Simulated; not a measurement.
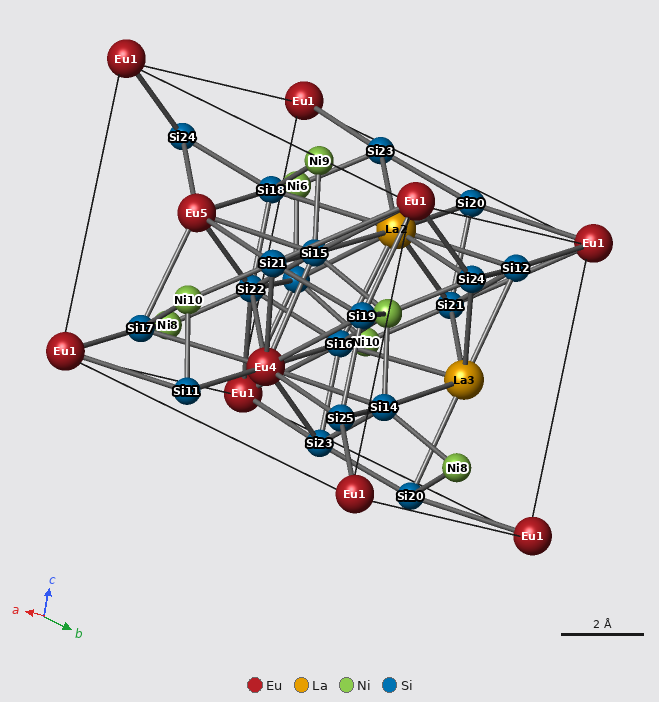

The structure as given in the input (ball-and-stick view of the cell of the calculation, seen at an oblique angle; atoms are numbered from 1 in the order of the input). An atom can appear more than once, as a periodic image.

## La₂Eu₃Ni₅Si₁₅: single-point calculation (part 1 of 2)

- system: La₂Eu₃Ni₅Si₁₅ (25 atoms in the cell)
- method: DFT PBE, scalar-relativistic, plane waves, PAW, spin-polarised

The structure derives from a Materials Project entry. It belongs to a series of runs on one base structure; here: search for the state of the open shells. Figures and captions count atoms from 1; the log counts them from 0 in places.

### Input
```yaml
crystal:
  lattice:
    - [2.0912324349, -6.2736973046, 4.7776500829]
    - [-6.2736973046, -2.0912324349, -4.7776500829]
    - [6.2736973046, 2.0912324349, -4.7776500829]
  atoms:
    - { symbol: Eu, position: [-0.0019792588, 0.0112886463, 0.0131032892], spin: 6.0 }
    - { symbol: La, position: [0.3988901634, 0.6179796818, 0.8117997825] }
    - { symbol: La, position: [0.2035138954, 0.8145783133, 0.4214451859] }
    - { symbol: Eu, position: [0.6025575308, 0.4178562928, 0.2155706322], spin: 6.0 }
    - { symbol: Eu, position: [0.794600235, 0.2137314076, 0.6137645868], spin: 6.0 }
    - { symbol: Ni, position: [0.2052764221, 0.1641742746, 0.7672928463] }
    - { symbol: Ni, position: [0.6046581354, 0.7662637057, 0.5669564685] }
    - { symbol: Ni, position: [0.4018972019, 0.9649700167, 0.1659853065] }
    - { symbol: Ni, position: [0.8007801993, 0.5665199399, 0.9637254022] }
    - { symbol: Ni, position: [1.0022730199, 0.3640279185, 0.360305041] }
    - { symbol: Si, position: [0.8975943345, 0.3596403417, 0.0612972084] }
    - { symbol: Si, position: [0.2947482092, 0.9585205181, 0.8599875101] }
    - { symbol: Si, position: [0.0998046339, 0.1627610205, 0.461136615] }
    - { symbol: Si, position: [0.4967253719, 0.7537457729, 0.2552197739] }
    - { symbol: Si, position: [0.6949830767, 0.5506176342, 0.6555760142] }
    - { symbol: Si, position: [0.302190634, 0.4595444389, 0.3575813357] }
    - { symbol: Si, position: [0.6971790755, 0.0568338282, 0.1564707151] }
    - { symbol: Si, position: [0.4947991297, 0.2570008648, 0.7572307997] }
    - { symbol: Si, position: [0.8976879002, 0.8594512044, 0.5623062413] }
    - { symbol: Si, position: [0.0993814511, 0.6619770941, 0.9648246122] }
    - { symbol: Si, position: [0.0008553831, 0.6054011621, 0.602769662] }
    - { symbol: Si, position: [0.4004770221, 0.2037638263, 0.4066910977] }
    - { symbol: Si, position: [0.2035518925, 0.4038737289, 0.0043083236] }
    - { symbol: Si, position: [0.6023803427, 0.0067407433, 0.8015416502] }
    - { symbol: Si, position: [0.7974085963, 0.8005505077, 0.1989856209] }
basis:
  ecutwfc: 420
kpoints:
  mp_grid: { grid: [1, 1, 1], shift: [0.0, 0.0, 0.0] }
hamiltonian:
  xc: pbe
scf:
  occupations: { method: gaussian, width: 0.05 }
output:
  forces: true
  stress: true
  eigenvalues: true
  populations: true
  hubbard: { sites: [{ species: Eu, l: f }] }
magnetization:
  spin_polarized: true
```

Launched with:
```bash
dft run input.yaml --threads 8 --pin off --max-ram 14336MiB --backend cpu --events-out ev --progress --plain --runs-dir out
```

### Output
```
Warning: where an SCF of this run starts from atoms to list the orders of its open shells, Eu (sites 0, 3, 4, from 0) starts with 6.32 μB on its 4f shell, in the place of the 6.00 μB that the deck gives it: an open f shell starts with all that it can hold by Hund's first rule. To start from spheres of the given moment, type scf.initial_density.shell_occupations: []
Eu: projections on atomic orbitals take those of the free atom [Kr 4d10] 4f7 5s2 5p6 5d0 6s2, of charge +0.00 (hamiltonian.pseudopotentials.projection_atoms); the dataset's partial waves leave at most 1.0e-3 of an orbital's norm unspanned inside its sphere
La: projections on atomic orbitals take those of the free atom [Kr 4d10] 4f0 5s2 5p6 5d1 6s2, of charge +0.00 (hamiltonian.pseudopotentials.projection_atoms); the dataset's partial waves leave at most 1.9e-5 of an orbital's norm unspanned inside its sphere
Engine: dft, aarch64-unknown-linux-gnu
Pseudopotentials: kind: paw
Pseudopotential: Eu, paw, valence charge 17, recommended cutoff 420 eV (normal), Eu.paw
Pseudopotential: La, paw, valence charge 11, recommended cutoff 420 eV (normal), La.paw
Pseudopotential: Ni, paw, valence charge 18, recommended cutoff 420 eV (normal), Ni.paw
Pseudopotential: Si, paw, valence charge 4, recommended cutoff 420 eV (normal), Si.paw
Functional definition: PBE
  parameter kappa = 0.804
  parameter beta = 0.06672455060314922
  exchange = pbe_x(kappa = kappa, mu = beta*pi^2/3)
  correlation = pbe_c(beta = beta)
Crystal: 25 atoms, lattice volume = 417.877 Å³
Basis set: ecut = 420 eV, 8191 PW (Γ), exchange–correlation on 120×120×120 points (8 copies of the dense FFT grid, shifted against one another)
Bands: 146, of which v1, the nominal top of the filled ones, is band 112 counted from 1 (111 counted from 0)
Symmetry: 1 space group operations
Space group: P1 (ITA 1), of the structure as read, at distance tolerance 7.5e-5 Å
Magnetic group: BNS 1.1 (UNI 1), of the structure as read, at distance tolerance 7.5e-5 Å
k-points: 1
Non-local potential: Eu, projectors of the file, l = 0: 3, l = 1: 2, l = 2: 2, l = 3: 3
Non-local potential: La, projectors of the file, l = 0: 3, l = 1: 2, l = 2: 2, l = 3: 3
Non-local potential: Ni, projectors of the file, l = 0: 3, l = 1: 2, l = 2: 3, l = 3: 1
Non-local potential: Si, projectors of the file, l = 0: 2, l = 1: 2, l = 2: 2
PAW form: soft (Blöchl's): semilocal exchange-correlation on the pseudo side does not see the compensation charge
PAW one-centre angular grid: Eu, 590 points (default); XC on 64 Gauss nodes
PAW one-centre angular grid: La, 590 points (default); XC on 64 Gauss nodes
PAW one-centre angular grid: Ni, 590 points (default); XC on 64 Gauss nodes
PAW one-centre angular grid: Si, 110 points (default); XC on 64 Gauss nodes
Initial density: superposition of atomic densities (chi_scale 0.1, normalization cell, long waves kept (reshape's long-wave potential 0.03 eV rms))
Starting moments: Σ|m| = 18 μB on 3 of 25 sites
Initial wavefunctions: pseudopotential atomic-orbital guess
Functional: x = pbe(κ = 0.804, μ = 0.2195149727645171), c = pbe(β = 0.06672455060314922)
SCF iter   1: F=—  HF=-77554.215666 eV  |F-HF|=—  |Δ(HF+E_count)|=         —  Δρ=5.58e-2 (↑3.91e-2 ↓5.58e-2)  dr2=6.22e1  dr2_m=8.94e-1  M=20.239 μB ∫|m|=20.926 μB  β_m=0.30  ethr=3.10e-3  ⟨swp⟩=7.0  Hψ=1275  notcnv=0
Mixer restart at iter 1: flushing history
preconditioner: auto → Kerker (q_TF=auto, 2.457 Å⁻¹)  [metal: Δε(μ)=0.035 eV  Ē_g=7.723 eV  σ=0.050 eV  W_gap=0.37  n_scr=86 (ndim 8)  ℏωp=23.9 eV  f_vac=0.000  D(μ)=28.13/eV (n_scr^D=320)]
spin=Collinear: Kerker preconditioning applied to the charge; magnetization (m = ρ↑ − ρ↓) channel mixes plain (no charge-response kernel on spin).
SCF iter   2: F=—  HF=-77543.850393 eV  |F-HF|=—  |Δ(HF+E_count)|=    1.04e1  Δρ=2.52e-2 (↑2.52e-2 ↓2.22e-2)  dr2=1.64e1  dr2_m=2.50e-1  M=20.269 μB ∫|m|=20.555 μB  β_m=0.29  ethr=3.10e-3  ⟨swp⟩=4.5  Hψ=632  notcnv=0  defer=34
preconditioner: auto → Resta (q_TF=auto, 2.457 Å⁻¹)  ε∞=9.2  [insulator: Δε(μ)=0.060 eV  Ē_g=8.356 eV  σ=0.050 eV  W_gap=0.50  n_scr=86 (ndim 8)  ℏωp=23.9 eV  f_vac=0.000  D(μ)=37.72/eV (n_scr^D=458)  ε∞_Penn≈9.2]
spin=Collinear: Resta preconditioning applied to the charge; magnetization (m = ρ↑ − ρ↓) channel mixes plain (no charge-response kernel on spin).
SCF iter   3: F=—  HF=-77547.210166 eV  |F-HF|=—  |Δ(HF+E_count)|=    3.36e0  Δρ=1.52e-2 (↑1.52e-2 ↓1.42e-2)  dr2=6.10e0  dr2_m=3.19e-1  M=20.927 μB ∫|m|=21.162 μB  β_m=0.47  ethr=3.10e-3  ⟨swp⟩=3.0  Hψ=493  notcnv=0  defer=40
SCF iter   4: F=—  HF=-77550.292588 eV  |F-HF|=—  |Δ(HF+E_count)|=    3.08e0  Δρ=1.75e-2 (↑1.75e-2 ↓1.60e-2)  dr2=4.75e0  dr2_m=4.84e-2  M=20.817 μB ∫|m|=21.609 μB  β_m=0.46  ethr=2.74e-3  ⟨swp⟩=3.5  Hψ=494  notcnv=0  defer=40
SCF iter   5: F=—  HF=-77551.563202 eV  |F-HF|=—  |Δ(HF+E_count)|=    1.27e0  Δρ=5.96e-3 (↑5.96e-3 ↓4.27e-3)  dr2=4.81e-1  dr2_m=4.21e-2  M=20.918 μB ∫|m|=22.017 μB  β_m=0.59  ethr=2.13e-3  ⟨swp⟩=3.0  Hψ=471  notcnv=0  defer=40
SCF iter   6: F=—  HF=-77551.744800 eV  |F-HF|=—  |Δ(HF+E_count)|=   1.82e-1  Δρ=6.33e-3 (↑6.33e-3 ↓5.55e-3)  dr2=4.41e-1  dr2_m=1.05e-2  M=20.963 μB ∫|m|=22.185 μB  β_m=0.54  ethr=2.16e-4  ⟨swp⟩=3.5  Hψ=599  notcnv=0  defer=40
SCF iter   7: F=—  HF=-77551.789514 eV  |F-HF|=—  |Δ(HF+E_count)|=   4.47e-2  Δρ=4.43e-3 (↑4.43e-3 ↓3.97e-3)  dr2=2.06e-1  dr2_m=5.41e-3  M=20.994 μB ∫|m|=22.279 μB  β_m=0.49  ethr=1.98e-4  ⟨swp⟩=3.5  Hψ=571  notcnv=0  defer=40
SCF iter   8: F=—  HF=-77551.813757 eV  |F-HF|=—  |Δ(HF+E_count)|=   2.42e-2  Δρ=2.43e-3 (↑2.43e-3 ↓2.36e-3)  dr2=7.11e-2  dr2_m=1.64e-3  M=20.999 μB ∫|m|=22.353 μB  β_m=0.65  ethr=9.26e-5  ⟨swp⟩=2.5  Hψ=433  notcnv=0  defer=40
SCF iter   9: F=—  HF=-77551.829982 eV  |F-HF|=—  |Δ(HF+E_count)|=   1.62e-2  Δρ=7.26e-4 (↑7.26e-4 ↓3.93e-4)  dr2=3.43e-3  dr2_m=5.29e-4  M=21.000 μB ∫|m|=22.418 μB  β_m=0.72  ethr=3.19e-5  ⟨swp⟩=3.0  Hψ=538  notcnv=0  defer=40
SCF iter  10: F=—  HF=-77551.832737 eV  |F-HF|=—  |Δ(HF+E_count)|=   2.76e-3  Δρ=4.00e-4 (↑4.00e-4 ↓2.80e-4)  dr2=1.18e-3  dr2_m=5.08e-5  M=21.000 μB ∫|m|=22.446 μB  β_m=0.69  ethr=1.54e-6  ⟨swp⟩=3.0  Hψ=533  notcnv=0  defer=40
SCF iter  11: F=—  HF=-77551.832787 eV  |F-HF|=—  |Δ(HF+E_count)|=   4.97e-5  Δρ=3.03e-4 (↑3.03e-4 ↓2.74e-4)  dr2=9.61e-4  dr2_m=1.03e-5  M=21.000 μB ∫|m|=22.448 μB  β_m=0.60  ethr=5.31e-7  ⟨swp⟩=2.0  Hψ=508  notcnv=0  defer=40
SCF iter  12: F=—  HF=-77551.832746 eV  |F-HF|=—  |Δ(HF+E_count)|=   4.05e-5  Δρ=1.87e-4 (↑1.87e-4 ↓1.60e-4)  dr2=3.39e-4  dr2_m=8.45e-6  M=21.000 μB ∫|m|=22.448 μB  β_m=0.48  ethr=4.31e-7  ⟨swp⟩=2.0  Hψ=505  notcnv=0  defer=40
SCF iter  13: F=—  HF=-77551.832734 eV  |F-HF|=—  |Δ(HF+E_count)|=   1.25e-5  Δρ=3.49e-5 (↑3.26e-5 ↓3.49e-5)  dr2=1.43e-5  dr2_m=3.31e-7  M=21.000 μB ∫|m|=22.450 μB  β_m=0.62  ethr=1.52e-7  ⟨swp⟩=2.0  Hψ=417  notcnv=0  defer=40
SCF iter  14: F=—  HF=-77551.826655 eV  |F-HF|=—  |Δ(HF+E_count)|=   6.08e-3  Δρ=2.08e-5 (↑2.08e-5 ↓1.41e-5)  dr2=2.95e-6  dr2_m=1.27e-7  M=21.000 μB ∫|m|=22.450 μB  β_m=0.74  ethr=6.42e-9  ⟨swp⟩=2.0  Hψ=490  notcnv=0  defer=40
SCF iter  15: F=—  HF=-77551.826655 eV  |F-HF|=—  |Δ(HF+E_count)|=   2.20e-7  Δρ=1.61e-5 (↑1.61e-5 ↓1.47e-5)  dr2=2.76e-6  dr2_m=4.52e-8  M=21.000 μB ∫|m|=22.450 μB  β_m=0.58  ethr=1.32e-9  ⟨swp⟩=2.0  Hψ=515  notcnv=0  defer=40
SCF iter  16: F=—  HF=-77551.826655 eV  |F-HF|=—  |Δ(HF+E_count)|=   2.26e-7  Δρ=8.94e-6 (↑8.87e-6 ↓8.94e-6)  dr2=9.62e-7  dr2_m=5.32e-9  M=21.000 μB ∫|m|=22.450 μB  β_m=0.46  ethr=1.24e-9  ⟨swp⟩=2.0  Hψ=502  notcnv=0  defer=40
SCF iter  17: F=—  HF=-77551.826655 eV  |F-HF|=—  |Δ(HF+E_count)|=   7.72e-8  Δρ=1.27e-6 (↑1.22e-6 ↓1.27e-6)  dr2=2.84e-8  dr2_m=7.18e-10  M=21.000 μB ∫|m|=22.450 μB  β_m=0.50  ethr=4.32e-10  ⟨swp⟩=2.0  Hψ=501  notcnv=0  defer=40
SCF iter  18: F=-77551.826655 eV  HF=-77551.826655 eV  |F-HF|=3.60e-8  |Δ(HF+E_count)|=   3.83e-9  Δρ=2.22e-6 (↑2.22e-6 ↓1.38e-6)  dr2=3.99e-8  dr2_m=3.03e-9  M=21.000 μB ∫|m|=22.450 μB  ethr=1.27e-11  ⟨swp⟩=14.5  Hψ=1782  notcnv=0
SCF 1 converged in 18 iterations: F = -77551.826655 eV  dr2 = 3.99e-8
  greatest PAW one-centre occupation: 1.000 electrons in one spin orbital (limit 2), on the Ni atom at site 9 (counted from 0), in its partial waves of l = 1
```

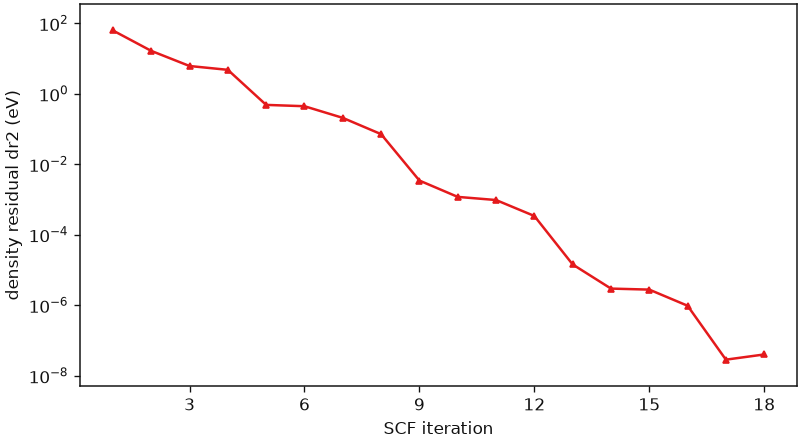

Convergence of the self-consistent field: density residual dr2 against the SCF iteration. The residual falls almost steadily, with no more than small rises.

```
SCF converged after 18 iterations
Magnetization: 20.9998 μB (121.9999 up, 101.0001 down)
Absolute magnetization: 22.4692 μB (∫|ρ↑−ρ↓|, with the PAW one-centre terms)
Spin contamination: 0.6268 ħ² per cell (⟨S²⟩ above its minimum at these occupations)
Per-site moments (μB) at R_I (Å): [(6.636168783108585, 1.2609683030280858), (0.02889277136480014, 1.2597727518840671), (0.02741939302532977, 1.2486184881123925), (6.6354935673368285, 1.25808245995764), (6.62572858932947, 1.2453404312134118), (0.12345981385517248, 0.9319715918825999), (0.1493962052873558, 0.9341363527132606), (0.13448389289042947, 0.9478096705510771), (0.13739181622319835, 0.931565338825627), (0.1480825009631523, 0.9385254136995203), (0.0014923201996731269, 0.9385254136995203), (-0.0012640818328214782, 0.9386677872288335), (0.0005472577011500154, 0.9498034975633487), (-0.00011622684104574358, 0.9598300567575868), (0.0006616779681986208, 0.9507152479275831), (0.012404253831629996, 0.9527842453644927), (0.011262156307858706, 0.9494223046856956), (0.007288173324969615, 0.9319715918825999), (0.010552470596795843, 0.9341363527132606), (0.011374610370080212, 0.9424955847197743), (-0.030078124818862535, 0.9563446097933037), (-0.0407769461222016, 0.9478096705510771), (-0.036844952370990856, 0.9429393972303435), (-0.03424852562130813, 0.9408902674917132), (-0.024323152938281842, 0.931565338825627)]
Free energy (F): -77551.826655 eV
Harris-Foulkes:  -77551.826655 eV  (|F-HF|=3.60e-8)
Internal energy: -77551.820485 eV  (E = F + TS)
E sigma→0 (E₀):  -77551.823570 eV
Entropy (-TS):   -0.006170 eV (-0.247 meV/atom)
Fermi energy:    12.965325 eV
```

Run time: the PBE single point behind this (25 atoms in its input) took 5 s of wall time on 8 threads of Arm Neoverse V2, with a peak memory of 0.88 GiB. The host was shared, so the time is rough. The program was a development build.
